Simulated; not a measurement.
# Cs_Mg in MgO: formation energy and charge states

Cs on a Mg site (Cs_Mg) in MgO (Fm3̄m), in a supercell of 54 atoms. The total energies were computed with r²SCAN. Formation energies are given with chemical potentials of the pure elements. For Mg that is the Mg-rich limit. Other conditions shift all charge states alike, by an amount that depends on the compounds of Cs too. Each straight piece belongs to one charge state, whose charge is the slope; dots mark the transition levels.

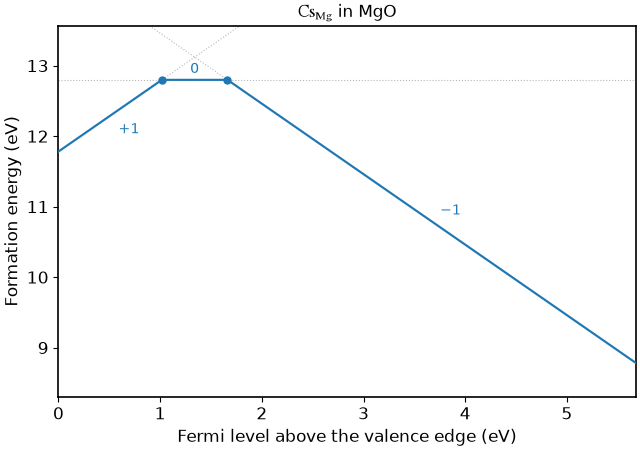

From the valence edge to the conduction edge the lowest charge state goes +1 → 0 → −1. The transition levels are ε(+1/0) = 1.02 eV and ε(0/−1) = 1.66 eV above the valence edge.

Charge states from +1 to −1 were run. The corrections for finite cell size reach 0.71 eV. The gap is 5.68 eV in r²SCAN, as a rule still less than the measured one. Cs is taken from the pure element. If one of its compounds is more stable under these conditions, the defect costs more, by the same amount in every charge state.

Wall times in the study that this comes from, which may hold more runs than are used here, all on 4 threads of Arm Neoverse V2, shared host:

| run | level | formula | atoms | charge | k-mesh | cutoff | runs | wall time |
| --- | --- | --- | --- | --- | --- | --- | --- | --- |
| relaxation of atoms | r2SCAN | CsMg26O27 | 54 | -1 | 1×1×1 | 500 eV | 1 | 73 s |
| relaxation of atoms | r2SCAN, spin-polarised | CsMg26O27 | 54 | 0 | 1×1×1 | 500 eV | 1 | 6.7 min |
| relaxation of atoms | r2SCAN | CsMg26O27 | 54 | +1 | 1×1×1 | 500 eV | 1 | 5.6 min |
| relaxation of atoms | r2SCAN, spin-polarised | CsMg26O27 | 54 | +1 | 1×1×1 | 500 eV | 1 | 4.7 min |
| SCF and bands | r2SCAN | MgO | 2 | 0 | 3×3×3 | 500 eV | 1 | 0.74 s |
| SCF, from a saved state | r2SCAN | CsMg26O27 | 54 | -1 | 2×2×2 | 500 eV | 1 | 65 s |
| SCF, from a saved state | r2SCAN, spin-polarised | CsMg26O27 | 54 | 0 | 2×2×2 | 500 eV | 3 | 2.5 to 3.3 min each |
| SCF and fields at the nuclei, from a saved state | r2SCAN, spin-polarised | CsMg26O27 | 54 | 0 | 2×2×2 | 500 eV | 1 | 2.5 min |
| SCF, from a saved state | r2SCAN | CsMg26O27 | 54 | +1 | 2×2×2 | 500 eV | 1 | 79 s |
| SCF and fields at the nuclei, from a saved state | r2SCAN, spin-polarised | CsMg26O27 | 54 | +1 | 2×2×2 | 500 eV | 1 | 2.3 min |
| SCF and bands | r2SCAN | MgO | 2 | 0 | 6×6×6 | 500 eV | 1 | 0.86 s |
| place-levels (post-processing) | r2SCAN | CsMg26O27 | 54 | 0 | – | – | 1 | 0.36 s |

Each time is that of one step. Some steps read the files of earlier runs, which need not all be listed here.
